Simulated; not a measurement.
# H₃O (doublet): correlated methods under varied settings at distance O1–H3 along a hydrogen transfer = 1.027 Å

What do other methods and options give for H₃O (doublet) at this geometry, and how long do they take?

Method: the settings change from run to run; program: unnamed code, Gaussian basis.

10 further runs of the same task are left out: 2 for a mislabelled method, 4 that didn't finish, 4 set aside as unsound or not needed.

## Step 1: What is computed

The geometry derives from fragments relaxed apart (PBE0/def2-TZVP) and kept rigid, so it is no stationary point. A hydrogen atom is moved between rigid fragments.

4 atoms, charge 0, spin multiplicity 2.

Atoms are counted from 1 here; the program's logs count them from 0.

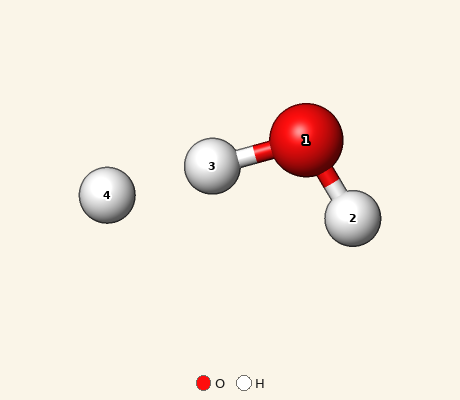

The structure; oxygen red, hydrogen white; atoms are numbered from 1 in the order of the file.

## Step 2: CCSDT(Q)/B on UHF/6-31G*

File in.yaml:

```yaml
crystal:
  periodic: [false, false, false]
  atoms:
    - {symbol: O, position_ang: [-0.156553, -0.049094, 0.000000]}
    - {symbol: H, position_ang: [-0.405863, 0.877481, 0.000000]}
    - {symbol: H, position_ang: [0.870447, -0.049094, 0.000000]}
    - {symbol: H, position_ang: [2.020447, -0.049094, 0.000000]}
basis:
  gaussian: {orbitals: "6-31G*"}
magnetization: {spin_polarized: true, initial_magnetization: 1}
correlation: {method: ccsdt_q_b, electrons: outside_noble_gas}
scf: {lower_state_search: full}
```

Started as:

```sh
$ dft run in.yaml --threads 1 --pin off --events-out ev --progress --plain --max-ram 2393MiB
```

Standard output:

```text
Functional definition: HF
  name "HF"
  cite "Fock, Z. Phys. 61, 126 (1930) doi:10.1007/BF01340294"
  parent pbe
  exchange = exact_x
  correlation = 0
344 factors; integrals over basis functions are off by at most 1.8e-7 eV
mean field evaluation 1: about -2079.0916 eV, gradient 2.1e1 eV
mean field evaluation 2: about -2079.0929 eV, gradient 2.1e1 eV
mean field evaluation 4: about -2081.1461 eV, gradient 2.2e0 eV
mean field evaluation 8: about -2081.2058 eV, gradient 2.8e-3 eV
mean field evaluation 16: about -2081.2020 eV, gradient 2.1e-1 eV
mean field evaluation 32: about -2078.2600 eV, gradient 9.9e-2 eV
mean field evaluation 64: about -2078.2368 eV, gradient 8.8e-1 eV
mean field evaluation 96: about -2081.2058 eV, gradient 3.2e-3 eV
mean field -2081.20581241 eV, -76.4829029142 hartree, gradient 4.6e-6 eV, S^2 0.761775; 5 other end points of the search recorded, 0 dependent functions left out
determinant -2081.20581241 eV, -76.4829029142 hartree, with singles and doubles -2086.66395798 eV, -76.6834860640 hartree
determinant -2078.25914436 eV, -76.3746148605 hartree, with singles and doubles -2083.04907823 eV, -76.5506416835 hartree
1 core orbitals not correlated: weight in the atoms' cores, before any rotation towards them, 1.000 or more for the frozen orbitals, at most 0.000 for the correlated occupied ones
reference -2081.20581241 eV, -76.4829029142 hartree; 5, 4 occupied and 15, 16 virtual orbitals, 344 factors
second order -5.17880572 eV of doubles, -0.00000000 eV of singles
cycle   1  -5.30403603 eV  change   -1.3e-1 eV  update   4.4e-2
cycle   2  -5.47291381 eV  change   -1.7e-1 eV  update   1.7e-2
cycle   3  -5.52549226 eV  change   -5.3e-2 eV  update   9.3e-3
cycle   4  -5.52393449 eV  change    1.6e-3 eV  update   3.6e-3
cycle   5  -5.52358990 eV  change    3.4e-4 eV  update   2.2e-3
cycle   6  -5.52439281 eV  change   -8.0e-4 eV  update   9.5e-4
cycle   7  -5.52473973 eV  change   -3.5e-4 eV  update   4.3e-4
cycle   8  -5.52481506 eV  change   -7.5e-5 eV  update   1.7e-4
cycle   9  -5.52479512 eV  change    2.0e-5 eV  update   6.5e-5
cycle  10  -5.52477306 eV  change    2.2e-5 eV  update   2.9e-5
cycle  11  -5.52478668 eV  change   -1.4e-5 eV  update   1.4e-5
cycle  12  -5.52478516 eV  change    1.5e-6 eV  update   5.7e-6
cycle  13  -5.52478886 eV  change   -3.7e-6 eV  update   2.6e-6
cycle  14  -5.52478952 eV  change   -6.7e-7 eV  update   9.7e-7
perturbative correction -0.01612729 eV, -0.0005926670 hartree
Total energy: -2086.74672923 eV, -76.6865278515 hartree
```

Wall time 3.1 s (1 thread of Arm Neoverse V1, shared host).

From the report: ⟨S²⟩ of the determinant 0.762 (pure doublet: 0.75); correlation -5.5409 eV; T1 0.010; largest double amplitude 0.05.

## Step 3: NEVPT2(5,4)/6-31G

in.yaml: that of step 2 with these lines changed.

```diff
@@ -8,5 +8,5 @@
 basis:
-  gaussian: {orbitals: "6-31G*"}
-magnetization: {spin_polarized: true, initial_magnetization: 1}
-correlation: {method: ccsdt_q_b, electrons: outside_noble_gas}
+  gaussian: {orbitals: 6-31G}
+magnetization: {spin_polarized: false, initial_magnetization: 1}
+correlation: {method: sc_nevpt2, electrons: all, active_space: {window: {electrons: 5, orbitals: 4}}}
 scf: {lower_state_search: full}
```

Same command.

Standard output:

```text
Functional definition: HF
  name "HF"
  cite "Fock, Z. Phys. 61, 126 (1930) doi:10.1007/BF01340294"
  parent pbe
  exchange = exact_x
  correlation = 0
171 factors; integrals over basis functions are off by at most 5.0e-4 eV
mean field evaluation 1: about -2078.3673 eV, gradient 2.8e1 eV
mean field evaluation 2: about -2078.3684 eV, gradient 2.8e1 eV
mean field evaluation 4: about -2080.3836 eV, gradient 2.7e0 eV
mean field evaluation 8: about -2080.4563 eV, gradient 1.3e-4 eV
mean field evaluation 16: about -2071.2535 eV, gradient 4.2e1 eV
mean field evaluation 32: about -2071.2535 eV, gradient 4.2e1 eV
mean field -2080.45627069 eV, -76.4553577640 hartree, gradient 2.6e-6 eV, S^2 0.750000; 3 other end points of the search recorded, 0 dependent functions left out
reference -2080.45627069 eV, -76.4553577640 hartree; 6, 5 occupied and 9, 10 virtual orbitals, 171 factors
state -2081.19106721 eV, -76.4823610379 hartree
state -2081.19106721 eV, -76.4823610379 hartree; corrected -2084.19582887 eV, -76.5927839924 hartree
state -2081.11232562 eV, -76.4794673380 hartree
state -2081.11232562 eV, -76.4794673380 hartree; corrected -2084.12249534 eV, -76.5900890348 hartree
state -2081.19106721 eV, -76.4823610379 hartree; corrected -2084.19582887 eV, -76.5927839924 hartree
Total energy: -2084.19582887 eV, -76.5927839924 hartree
```

Wall time 0.24 s (1 thread of Arm Neoverse V1, shared host).

From the report: 24 determinants; active occupations 2.00, 1.97, 1.00, 0.03.

## Step 4: BCCD(T)/def2-SVPD

File in.yaml:

```yaml
crystal:
  periodic: [false, false, false]
  atoms:
    - {symbol: O, position_ang: [-0.156553, -0.049094, 0.000000]}
    - {symbol: H, position_ang: [-0.405863, 0.877481, 0.000000]}
    - {symbol: H, position_ang: [0.870447, -0.049094, 0.000000]}
    - {symbol: H, position_ang: [2.020447, -0.049094, 0.000000]}
basis:
  gaussian: {orbitals: def2-SVPD}
magnetization: {spin_polarized: true, initial_magnetization: 1}
hamiltonian: {xc: {name: B3LYP}}
correlation: {method: bccd_t, electrons: outside_noble_gas, diis_vectors: 2}
scf: {lower_state_search: full}
output: {forces: true}
```

The command is unchanged.

Standard output:

```text
Functional definition: B3LYP
  name "B3LYP"
  cite "Stephens, Devlin, Chabalowski & Frisch, J. Phys. Chem. 98, 11623 (1994) doi:10.1021/j100096a001"
  cite "Becke, Phys. Rev. A 38, 3098 (1988) doi:10.1103/PhysRevA.38.3098"
  cite "Lee, Yang & Parr, Phys. Rev. B 37, 785 (1988) doi:10.1103/PhysRevB.37.785"
  cite "Vosko, Wilk & Nusair, Can. J. Phys. 58, 1200 (1980) doi:10.1139/p80-159"
  parameter a0 = 0.2
  parameter ax = 0.72
  parameter ac = 0.81
  exchange = (1 - a0 - ax)*slater_x + ax*b88_x + a0*exact_x
  correlation = (1 - ac)*vwn_rpa_c + ac*lyp_c
460 factors; integrals over basis functions are off by at most 1.2e-3 eV
mean field evaluation 1: about -2087.0753 eV, gradient 3.6e1 eV
mean field evaluation 2: about -2087.0747 eV, gradient 3.6e1 eV
mean field evaluation 4: about -2091.4810 eV, gradient 7.4e0 eV
mean field evaluation 8: about -2091.8430 eV, gradient 9.3e-2 eV
mean field evaluation 16: about -2091.8431 eV, gradient 1.6e-5 eV
mean field evaluation 32: about -2089.0620 eV, gradient 5.5e0 eV
mean field evaluation 64: about -2091.8431 eV, gradient 2.0e-2 eV
mean field -2091.84312171 eV, -76.8738168206 hartree, gradient 1.6e-6 eV, S^2 0.753581; 3 other end points of the search recorded, 0 dependent functions left out
1 core orbitals not correlated: weight in the atoms' cores, before any rotation towards them, 1.000 or more for the frozen orbitals, at most 0.000 for the correlated occupied ones
reference -2079.98631041 eV, -76.4380870422 hartree; 5, 4 occupied and 41, 42 virtual orbitals, 460 factors
second order -6.37528136 eV of doubles, -0.20030110 eV of singles
cycle   1  -6.39982044 eV  change    1.7e-1 eV  update   6.4e-2
cycle   2  -6.54155976 eV  change   -1.4e-1 eV  update   2.5e-2
cycle   3  -6.58918629 eV  change   -4.8e-2 eV  update   8.5e-3
cycle   4  -6.59115294 eV  change   -2.0e-3 eV  update   3.4e-3
cycle   5  -6.59499612 eV  change   -3.8e-3 eV  update   1.5e-3
cycle   6  -6.59346178 eV  change    1.5e-3 eV  update   7.4e-4
cycle   7  -6.59320078 eV  change    2.6e-4 eV  update   4.0e-4
cycle   8  -6.59270609 eV  change    4.9e-4 eV  update   1.9e-4
cycle   9  -6.59257394 eV  change    1.3e-4 eV  update   1.1e-4
cycle  10  -6.59253108 eV  change    4.3e-5 eV  update   4.9e-5
cycle  11  -6.59251644 eV  change    1.5e-5 eV  update   2.7e-5
cycle  12  -6.59251120 eV  change    5.2e-6 eV  update   1.3e-5
cycle  13  -6.59251628 eV  change   -5.1e-6 eV  update   7.9e-6
cycle  14  -6.59251686 eV  change   -5.8e-7 eV  update   5.5e-6
cycle  15  -6.59251927 eV  change   -2.4e-6 eV  update   3.2e-6
cycle  16  -6.59251959 eV  change   -3.2e-7 eV  update   2.1e-6
perturbative correction -0.17195771 eV, -0.0063193291 hartree
the calculation of the forces begins
Total energy: -2086.75078771 eV, -76.6866769978 hartree
Atom 0 at    -0.156553    -0.049094     0.000000 Å, force     0.994432    -0.544780     0.000000 eV/Å
Atom 1 at    -0.405863     0.877481     0.000000 Å, force     0.015841     0.454532    -0.000000 eV/Å
Atom 2 at     0.870447    -0.049094     0.000000 Å, force    -2.044205     0.059543     0.000000 eV/Å
Atom 3 at     2.020447    -0.049094     0.000000 Å, force     1.033932     0.030705    -0.000000 eV/Å
Dipole moment:     0.245345     0.302634     0.000000 e Å
```

Run time: 7 s. Hardware: 1 thread of Arm Neoverse V1, shared host.

From the report: ⟨S²⟩ of the determinant 0.754 (pure doublet: 0.75); correlation -6.7645 eV; largest double amplitude 0.03.

## Step 5: NEVPT4(SD)(1,5)/cc-pVDZ

File in.yaml:

```yaml
crystal:
  periodic: [false, false, false]
  atoms:
    - {symbol: O, position_ang: [-0.156553, -0.049094, 0.000000]}
    - {symbol: H, position_ang: [-0.405863, 0.877481, 0.000000]}
    - {symbol: H, position_ang: [0.870447, -0.049094, 0.000000]}
    - {symbol: H, position_ang: [2.020447, -0.049094, 0.000000]}
basis:
  gaussian: {orbitals: cc-pVDZ, point_charges: [{charge: -1.00, position_ang: [6.652, -0.988, -0.591]}]}
magnetization: {spin_polarized: false, initial_magnetization: 1}
correlation: {method: fic_nevpt4_sd, electrons: all, active_space: {window: {electrons: 1, orbitals: 5}}}
scf: {lower_state_search: off}
```

Launched as before.

Standard output:

```text
Functional definition: HF
  name "HF"
  cite "Fock, Z. Phys. 61, 126 (1930) doi:10.1007/BF01340294"
  parent pbe
  exchange = exact_x
  correlation = 0
these checks for a lower state are left out or cut short: stability, starts, cluster_reference, orbital_swaps, neighbouring_geometries, increment
259 factors; integrals over basis functions are off by at most 1.5e-3 eV
mean field evaluation 1: about -2079.4726 eV, gradient 3.0e1 eV
mean field evaluation 2: about -2079.4730 eV, gradient 3.0e1 eV
mean field evaluation 4: about -2081.6575 eV, gradient 2.8e0 eV
mean field evaluation 8: about -2081.7363 eV, gradient 2.7e-4 eV
mean field -2081.73627337 eV, -76.5023969949 hartree, gradient 6.6e-7 eV, S^2 0.750000; 0 other end points of the search recorded, 0 dependent functions left out
reference -2081.73627337 eV, -76.5023969949 hartree; 6, 5 occupied and 23, 24 virtual orbitals, 259 factors
state -2081.73627337 eV, -76.5023969949 hartree
state -2081.73627337 eV, -76.5023969949 hartree; corrected -2087.84646433 eV, -76.7269423709 hartree
WARN: 4 active orbitals are nearly empty or full. The corrections depend on them more than the energy does, and are more stable in an active space without them
Total energy: -2087.84646433 eV, -76.7269423709 hartree
Checks for a lower state left out: stability, starts, cluster_reference, orbital_swaps, neighbouring_geometries, increment
```

Run time: 0.33 s. Hardware: 1 thread of Arm Neoverse V1, shared host.

From the report: 5 determinants; active occupations 1.00, 0.00, 0.00, 0.00, 0.00. The report marks this result as in doubt.

## Step 6: CCSD on ROHF/aug-cc-pVDZ

File in.yaml:

```yaml
crystal:
  periodic: [false, false, false]
  atoms:
    - {symbol: O, position_ang: [-0.156553, -0.049094, 0.000000]}
    - {symbol: H, position_ang: [-0.405863, 0.877481, 0.000000]}
    - {symbol: H, position_ang: [0.870447, -0.049094, 0.000000]}
    - {symbol: H, position_ang: [2.020447, -0.049094, 0.000000]}
basis:
  gaussian: {orbitals: aug-cc-pVDZ}
magnetization: {spin_polarized: false, initial_magnetization: 1}
correlation: {method: ccsd, electrons: all, diis_vectors: 1}
scf: {omitted_lower_state_checks: [cluster_reference]}
output: {forces: true}
```

Launched as before.

Standard output:

```text
Functional definition: HF
  name "HF"
  cite "Fock, Z. Phys. 61, 126 (1930) doi:10.1007/BF01340294"
  parent pbe
  exchange = exact_x
  correlation = 0
these checks for a lower state are left out or cut short: cluster_reference
469 factors; integrals over basis functions are off by at most 1.3e-3 eV
mean field evaluation 1: about -2079.4281 eV, gradient 3.2e1 eV
mean field evaluation 2: about -2079.4278 eV, gradient 3.2e1 eV
mean field evaluation 4: about -2081.9301 eV, gradient 3.2e0 eV
mean field evaluation 8: about -2082.0351 eV, gradient 3.7e-4 eV
mean field -2082.03514638 eV, -76.5133803752 hartree, gradient 8.6e-7 eV, S^2 0.750000; 0 other end points of the search recorded, 0 dependent functions left out
reference -2082.03514638 eV, -76.5133803752 hartree; 6, 5 occupied and 44, 45 virtual orbitals, 469 factors
second order -6.31237248 eV of doubles, -0.03097915 eV of singles
cycle   1  -6.37186050 eV  change   -2.7e-2 eV  update   6.2e-2
cycle   2  -6.52618358 eV  change   -1.5e-1 eV  update   2.0e-2
cycle   3  -6.54389823 eV  change   -1.8e-2 eV  update   1.4e-2
cycle   4  -6.57348507 eV  change   -3.0e-2 eV  update   7.8e-3
cycle   5  -6.57907523 eV  change   -5.6e-3 eV  update   4.8e-3
cycle   6  -6.58163628 eV  change   -2.6e-3 eV  update   1.9e-3
cycle   7  -6.58074176 eV  change    8.9e-4 eV  update   1.4e-3
cycle   8  -6.58154457 eV  change   -8.0e-4 eV  update   9.3e-4
cycle   9  -6.58158901 eV  change   -4.4e-5 eV  update   6.1e-4
cycle  10  -6.58209686 eV  change   -5.1e-4 eV  update   2.1e-4
cycle  11  -6.58205624 eV  change    4.1e-5 eV  update   1.5e-4
cycle  12  -6.58216531 eV  change   -1.1e-4 eV  update   9.8e-5
cycle  13  -6.58223922 eV  change   -7.4e-5 eV  update   6.9e-5
cycle  14  -6.58226441 eV  change   -2.5e-5 eV  update   2.0e-5
cycle  15  -6.58226140 eV  change    3.0e-6 eV  update   1.3e-5
cycle  16  -6.58226590 eV  change   -4.5e-6 eV  update   7.6e-6
cycle  17  -6.58227092 eV  change   -5.0e-6 eV  update   4.9e-6
cycle  18  -6.58227177 eV  change   -8.5e-7 eV  update   1.4e-6
the calculation of the forces begins
Total energy: -2088.61741815 eV, -76.7552744012 hartree
Atom 0 at    -0.156553    -0.049094     0.000000 Å, force     0.981922    -0.498103    -0.000000 eV/Å
Atom 1 at    -0.405863     0.877481     0.000000 Å, force     0.062293     0.378631    -0.000000 eV/Å
Atom 2 at     0.870447    -0.049094     0.000000 Å, force    -2.084429     0.093892     0.000000 eV/Å
Atom 3 at     2.020447    -0.049094     0.000000 Å, force     1.040214     0.025580    -0.000000 eV/Å
Dipole moment:     0.244365     0.301766    -0.000000 e Å
Checks for a lower state left out: cluster_reference
```

Run time: 4.2 s. Hardware: 1 thread of Arm Neoverse V1, shared host.

From the report: correlation -6.5823 eV; T1 0.021; largest double amplitude 0.03.

## Step 7: MP2 on ROHF/6-31G

in.yaml: that of step 6 with these lines changed.

```diff
@@ -8,6 +8,4 @@
 basis:
-  gaussian: {orbitals: aug-cc-pVDZ}
+  gaussian: {orbitals: 6-31G}
 magnetization: {spin_polarized: false, initial_magnetization: 1}
-correlation: {method: ccsd, electrons: all, diis_vectors: 1}
-scf: {omitted_lower_state_checks: [cluster_reference]}
-output: {forces: true}
+correlation: {method: mp2, electrons: valence}
```

Launched as before.

Standard output:

```text
Functional definition: HF
  name "HF"
  cite "Fock, Z. Phys. 61, 126 (1930) doi:10.1007/BF01340294"
  parent pbe
  exchange = exact_x
  correlation = 0
171 factors; integrals over basis functions are off by at most 5.0e-4 eV
mean field evaluation 1: about -2078.3673 eV, gradient 2.8e1 eV
mean field evaluation 2: about -2078.3684 eV, gradient 2.8e1 eV
mean field evaluation 4: about -2080.3836 eV, gradient 2.7e0 eV
mean field evaluation 8: about -2080.4563 eV, gradient 1.3e-4 eV
mean field -2080.45627069 eV, -76.4553577640 hartree, gradient 2.6e-6 eV, S^2 0.750000; 0 other end points of the search recorded, 0 dependent functions left out
mean field evaluation 16: about -2078.4142 eV, gradient 2.1e1 eV
mean field evaluation 32: about -2077.7222 eV, gradient 1.3e0 eV
1 core orbitals not correlated: weight in the atoms' cores, before any rotation towards them, 1.000 or more for the frozen orbitals, at most 0.000 for the correlated occupied ones
reference -2080.45627069 eV, -76.4553577640 hartree; 5, 4 occupied and 9, 10 virtual orbitals, 171 factors
second order -3.63776067 eV of doubles, -0.03530480 eV of singles
Total energy: -2084.12933616 eV, -76.5903404302 hartree
```

Wall time 0.09 s (1 thread of Arm Neoverse V1, shared host).

## Step 8: CISD/def2-mTZVP

in.yaml: that of step 7 with these lines changed.

```diff
@@ -8,4 +8,4 @@
 basis:
-  gaussian: {orbitals: 6-31G}
+  gaussian: {orbitals: def2-mTZVP}
 magnetization: {spin_polarized: false, initial_magnetization: 1}
-correlation: {method: mp2, electrons: valence}
+correlation: {active_space: {ras: {orbitals: [4, 1, 27], electrons: 9, max_holes: 2, max_particles: 2}, fixed_orbitals: true}}
```

Launched as before.

Standard output:

```text
Functional definition: HF
  name "HF"
  cite "Fock, Z. Phys. 61, 126 (1930) doi:10.1007/BF01340294"
  parent pbe
  exchange = exact_x
  correlation = 0
321 factors; integrals over basis functions are off by at most 1.2e-3 eV
mean field evaluation 1: about -2079.7915 eV, gradient 3.2e1 eV
mean field evaluation 2: about -2079.7929 eV, gradient 3.2e1 eV
mean field evaluation 4: about -2082.1883 eV, gradient 3.1e0 eV
mean field evaluation 8: about -2082.2878 eV, gradient 4.6e-4 eV
mean field -2082.28776801 eV, -76.5226640489 hartree, gradient 1.4e-6 eV, S^2 0.750000; 0 other end points of the search recorded, 0 dependent functions left out
reference -2082.28776801 eV, -76.5226640489 hartree; 6, 5 occupied and 27, 28 virtual orbitals, 321 factors
state -2088.16670682 eV, -76.7387110653 hartree
Total energy: -2088.16670682 eV, -76.7387110653 hartree
```

Run time: 0.75 s. Hardware: 1 thread of Arm Neoverse V1, shared host.

From the report: 16,624 determinants.

## Step 9: All runs side by side

Where basis and cores are those of an earlier FCI/6-31G run (-2084.3974 eV), and the state is the same kind, the miss against it is given. † marks a result that the program doubts.

| level | correlated | functions | energy (eV) | from FCI (meV) | time |
| --- | --- | --- | --- | --- | --- |
| CCSDT(Q)/B on UHF/6-31G* | outside noble gas | 21 | -2086.7467 |  | 3.1 s |
| NEVPT2(5,4)/6-31G | all | 15 | -2084.1958 |  | 0.24 s |
| BCCD(T)/def2-SVPD (on B3LYP orbitals) | outside noble gas | 47 | -2086.7508 |  | 7 s |
| NEVPT4(SD)(1,5)/cc-pVDZ (beside a point charge) † | all | 29 | -2087.8465 |  | 0.33 s |
| CCSD on ROHF/aug-cc-pVDZ | all | 50 | -2088.6174 |  | 4.2 s |
| MP2 on ROHF/6-31G | valence | 15 | -2084.1293 | 268.0 | 0.09 s |
| CISD/def2-mTZVP | valence | 33 | -2088.1667 |  | 0.75 s |

## Step 10: What came out

| quantity | value |
| --- | --- |
| runs | 7 |
| quickest | MP2 on ROHF/6-31G, 0.09 s |
| slowest | BCCD(T)/def2-SVPD (on B3LYP orbitals), 7 s |

**Reading.** Total energies in different bases, with other cores or another treatment of relativity can't be set against each other. BCCD(T)/def2-SVPD (on B3LYP orbitals) took 78 times as long as MP2 on ROHF/6-31G; the jobs differ in more than the method.
